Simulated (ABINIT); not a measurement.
# Quasiparticle gap of HCl (Imm2) in ABINIT

Wanted: ground state, empty states, screening and self-energy for HCl (Imm2).

Calculated with ABINIT 10.8.3; LDA and many-body steps on it, plane waves.

### 1. Starting point

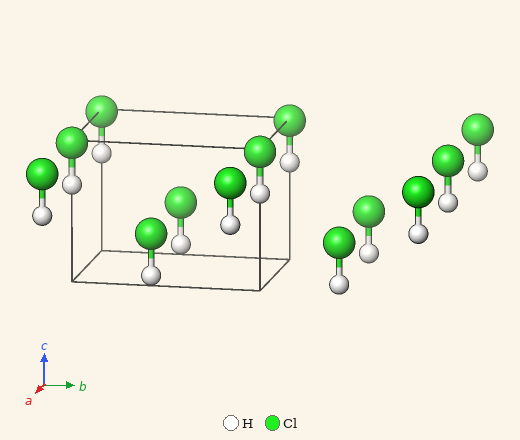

The starting structure, seen slightly off an axis (hydrogen white, chlorine green). 2×2×1 cells are drawn. This picture shows the conventional cell, with its axes. Some periodic images of atoms are drawn too.

The cell and positions are those that the Materials Project relaxed with its own functionals (PBE, PBE+U or r2SCAN), kept fixed.

### 2. Ground state

This step: ABINIT 10.8.3; DFT, LDA, plane waves, norm-conserving pseudopotentials.

The ground-state density comes first.

Input file run.abi:

```
acell 3*1.0 Angstrom
rprim 
  -2.125369000000 2.874181000000 2.171904000000
  2.125369000000 -2.874181000000 2.171904000000
  2.125369000000 2.874181000000 -2.171904000000
ntypat 2
znucl 1 17
natom 2
typat 1 2
xred 
  0.686524000000 0.686524000000 0.000000000000
  0.981476000000 0.981476000000 0.000000000000
pp_dirpath "pseudos"
pseudos "H.upf, Cl.upf"
ecut 31
ngkpt 6 6 6
nshiftk 1
shiftk 0 0 0
kptopt 1
chksymbreak 0
nband 9
occopt 1
tolvrs 1e-10
nstep 60
prtwf 0
optforces 0
optstress 0
indata_prefix "in"
outdata_prefix "out"
tmpdata_prefix "tmp"
```

Started as:

```bash
$ OMP_NUM_THREADS=1 mpirun -n 8 abinit run.abi > log
```

Numbers of over 12 decimals in the logs are rounded to 6 here.

Output:

```text
.Version 10.8.3 of ABINIT. v10.8.2 released Aug 2026.

 Symmetries : space group Im m 2 (# 44); Bravais oI (body-center ortho.)
================================================================================
 Values of the parameters that define the memory need of the present run
     intxc =       0    ionmov =       0      iscf =       7    lmnmax =       6
     lnmax =       6     mgfft =      40  mpssoang =       3    mqgrid =    3001
     natom =       2  nloc_mem =       1    nspden =       1   nspinor =       1
    nsppol =       1      nsym =       4    n1xccc =    2501    ntypat =       2
    occopt =       1   xclevel =       1
-    mband =           9        mffmem =           1         mkmem =           6
       mpw =        2974          nfft =       64000          nkpt =          46
================================================================================
  Rough estimation (10% accuracy) of disk space for files :
================================================================================

--------------------------------------------------------------------------------
------------- Echo of variables that govern the present computation ------------
--------------------------------------------------------------------------------
 -outvars: echo values of preprocessed input variables --------
            acell      1.8897261259E+00  1.8897261259E+00  1.8897261259E+00 Bohr

      chksymbreak           0
             ecut      3.10000000E+01 Hartree
-          fftalg         312

              ixc       -1012
              kpt      0.00000000E+00  0.00000000E+00  0.00000000E+00
                       1.66666667E-01  0.00000000E+00  0.00000000E+00
                       3.33333333E-01  0.00000000E+00  0.00000000E+00
                       5.00000000E-01  0.00000000E+00  0.00000000E+00
                       0.00000000E+00  1.66666667E-01  0.00000000E+00
                       1.66666667E-01  1.66666667E-01  0.00000000E+00
                       3.33333333E-01  1.66666667E-01  0.00000000E+00
                       5.00000000E-01  1.66666667E-01  0.00000000E+00
                      -3.33333333E-01  1.66666667E-01  0.00000000E+00
   [... 35 further rows ...]
                      -3.33333333E-01 -3.33333333E-01  3.33333333E-01
                       5.00000000E-01  5.00000000E-01  5.00000000E-01
         kptrlatt        6    0    0      0    6    0      0    0    6
          kptrlen      4.74253480E+01
P           mkmem           6
            natom           2
            nband           9
            ngfft          40      40      40
             nkpt          46
            nstep          60
             nsym           4
           ntypat           2
              occ      2.000000  2.000000  2.000000  2.000000  0.000000  0.000000
[...]
optforces           0
        optstress           0
            prtwf           0
            rprim     -2.1253690000E+00  2.8741810000E+00  2.1719040000E+00
[...]
spgroup          44

           tolvrs      1.00000000E-10

             xred      6.8652400000E-01  6.8652400000E-01  4.2882701720E-18
[...]
znucl        1.00000   17.00000

================================================================================

 chkinp: Checking input parameters for consistency.

================================================================================
== DATASET  1 ==================================================================
-   mpi_nproc: 8, omp_nthreads: 1 (-1 if OMP is not activated)

--- !DatasetInfo
iteration_state: {dtset: 1, }
dimensions: {natom: 2, nkpt: 46, mband: 9, nsppol: 1, nspinor: 1, nspden: 1, mpw: 2974, }
cutoff_energies: {ecut:  31.0, pawecutdg:  -1.0, }
electrons: {nelect:   8.00000000E+00, charge:   0.00000000E+00, occopt:   1.00000000E+00, tsmear:   1.00000000E-02, }

 Real(R)+Recip(G) space primitive vectors, cartesian coordinates (Bohr,Bohr^-1):
 R(1)= -4.0163653  5.4314149  4.1043037  G(1)=  0.0000000  0.0920570  0.1218233
 R(2)=  4.0163653 -5.4314149  4.1043037  G(2)=  0.1244907  0.0000000  0.1218233
 R(3)=  4.0163653  5.4314149 -4.1043037  G(3)=  0.1244907  0.0920570  0.0000000
 Unit cell volume ucvol=  3.5813410E+02 bohr^3
 Angles (23,13,12)=  1.18921441E+02  9.31896065E+01  1.17435492E+02 degrees

 getcut: wavevector=  0.0000  0.0000  0.0000  ngfft=  40  40  40
         ecut(hartree)=     31.000   => boxcut(ratio)=   2.01947

--- Pseudopotential description ------------------------------------------------
- H Generated using ONCVPSP code by D. R. Hamann
-  1.00000   1.00000  180309                  znucl, zion, pspdat
12 -1012 1 -1 1180                            pspcod,pspxc,lmax,lloc,mmax
     nproj     2     1     0
  pspatm : epsatm=    0.35439867
         --- l  ekb(1:nproj) -->
[...]
1   -0.275071
 pspatm: atomic psp has been read  and splines computed

- Cl Generated using ONCVPSP code by D. R. Hamann
- 17.00000   7.00000  180309                  znucl, zion, pspdat
12 -1012 2 -1 1016                            pspcod,pspxc,lmax,lloc,mmax
     nproj     2     2     2
  pspatm : epsatm=    8.88507506
         --- l  ekb(1:nproj) -->
[...]
2   -2.920207   -0.831515
 pspatm: atomic psp has been read  and splines computed

   7.39157898E+01                                ecore*ucvol(ha*bohr**3)
--------------------------------------------------------------------------------

_setup2: Arith. and geom. avg. npw (full set) are    2953.449    2953.434

================================================================================

--- !BeginCycle
iteration_state: {dtset: 1, }
solver: {iscf: 7, nstep: 60, nline: 4, wfoptalg: 0, }
tolerances: {tolvrs: 1.00E-10, }

     iter   Etot(hartree)      deltaE(h)  residm     vres2
 ETOT  1  -16.986997186249    -1.699E+01 3.231E-02 2.948E+01
 ETOT  2  -16.997900027410    -1.090E-02 3.547E-03 1.165E+00
 ETOT  3  -16.998214972832    -3.149E-04 7.386E-04 2.151E-01
 ETOT  4  -16.998238548964    -2.358E-05 7.122E-05 4.569E-03
 ETOT  5  -16.998238689967    -1.410E-07 5.028E-05 3.124E-04
 ETOT  6  -16.998238702043    -1.208E-08 1.126E-05 2.966E-05
 ETOT  7  -16.998238704138    -2.095E-09 7.740E-06 2.600E-06
 ETOT  8  -16.998238704323    -1.849E-10 2.360E-06 4.415E-08
 ETOT  9  -16.998238704325    -2.007E-12 1.276E-06 5.426E-10
 ETOT 10  -16.998238704325    -4.974E-14 6.435E-07 3.448E-11

 At SCF step   10       vres2   =  3.45E-11 < tolvrs=  1.00E-10 =>converged.

--- !ResultsGS
iteration_state: {dtset: 1, }
comment   : Summary of ground state results
lattice_vectors:
- [ -4.0163653,   5.4314149,   4.1043037, ]
- [  4.0163653,  -5.4314149,   4.1043037, ]
- [  4.0163653,   5.4314149,  -4.1043037, ]
lattice_lengths: [   7.90422,    7.90422,    7.90422, ]
lattice_angles: [118.921,  93.190, 117.435, ] # degrees, (23, 13, 12)
lattice_volume:   3.5813410E+02
convergence: {deltae: -4.974E-14, res2:  3.448E-11, residm:  6.435E-07, diffor:  0.000E+00, }
etotal    :  -1.69982387E+01
entropy   :   0.00000000E+00
fermie    :  -1.51276788E-01
cartesian_stress_tensor: null
pressure_GPa: null
xred      :
- [  6.8652E-01,   6.8652E-01,   4.2883E-18,  H]
- [  9.8148E-01,   9.8148E-01,   3.5982E-17, Cl]
cartesian_forces: null
force_length_stats: {min: null, max: null, mean: null, }

 Integrated electronic density in atomic spheres:
 ------------------------------------------------
 Atom  Sphere_radius  Integrated_density
    1        2.00000          2.01480631
    2        2.00000          5.11190617
================================================================================

 ----iterations are completed or convergence reached----

 Mean square residual over all n,k,spin=   35.486E-10; max=  64.352E-08
 reduced coordinates (array xred) for    2 atoms
       0.686524000000      0.686524000000      0.000000000000
       0.981476000000      0.981476000000      0.000000000000
 rms dE/dt=  0.0000E+00; max dE/dt=  0.0000E+00; dE/dt below (all hartree)
    1       0.000000000000      0.000000000000      0.000000000000
    2       0.000000000000      0.000000000000      0.000000000000

 cartesian coordinates (angstrom) at end:
    1      0.000000    -0.000000     2.982128
    2      0.000000     0.000000     4.263343
 length scales=  1.889726125908  1.889726125908  1.889726125908 bohr
              =  1.000000000000  1.000000000000  1.000000000000 angstroms
 prteigrs : about to open file out_EIG
 Fermi (or HOMO) energy (hartree) =  -0.15128   Average Vxc (hartree)=  -0.24360
 Eigenvalues (hartree) for nkpt=  46  k points:
 kpt#   1, nband=  9, wtk=  0.00463, kpt=  0.0000  0.0000  0.0000 (reduced coord)
  -0.65387   -0.28836   -0.15162   -0.15128    0.02526    0.16353    0.27094    0.30389
   0.33355
 prteigrs : prtvol=0 or 1, do not print more k-points.

--- !EnergyTerms
iteration_state     : {dtset: 1, }
comment             : Components of total free energy in Hartree
kinetic             :  6.04502886724509E+00
hartree             :  4.30758697992912E+00
xc                  : -4.74710327230213E+00
Ewald energy        : -9.88677228700087E+00
psp_core            :  2.06391376312545E-01
local_psp           : -1.51051018146092E+01
non_local_psp       :  2.18173144610020E+00
total_energy        : -1.69982387043252E+01
total_energy_eV     : -4.62545638884778E+02
band_energy         : -2.57755276071802E+00

== END DATASET(S) ==============================================================
================================================================================

 -outvars: echo values of variables after computation  --------
           etotal     -1.6998238704E+01
            nband           9
             nkpt          46
          spgroup          44
 [... the other variables as echoed above ...]

 Calculation completed.
```

Wall time 12 s (8 MPI ranks of Arm Neoverse N1, shared host); peak memory 0.56 GiB; 97 s of CPU time.

Numbers from this step:

```
total energy               : -462.5456 eV
gap                        : 4.804 eV
k of the valence top       : 0, 0, 0
k of the conduction bottom : 0, 0, 0
least direct gap           : 4.804 eV
```

The gap is direct, at Γ.

[end of part 1 of 3]

[Paths, hosts, dates, memory and timing lines, banners, echoed tables and standing remarks are left out of the program output.]

[Logs are printed without paths, hosts, clocks, repeated set-up lines and the standing remarks that a program may print on its own settings, such as how far it seeks lower states.]

[Runs of the session that timed out or met a known fault of the program may be left out.]

[Hosts, paths, dates, database ids (printed as entryN), source tags and the programs' standing remarks are cut or masked in the printed files.]

[G0W0 gaps are taken among the corrected bands and points alone; a level outside them can change the order at an edge.]

[Where the unnamed code stands beside ABINIT at settings called matched, ABINIT's density can come from a denser mesh and the files from another edition; pairs whose starting gaps differed by over 0.03 eV were left out, so agreement reads better than it is.]
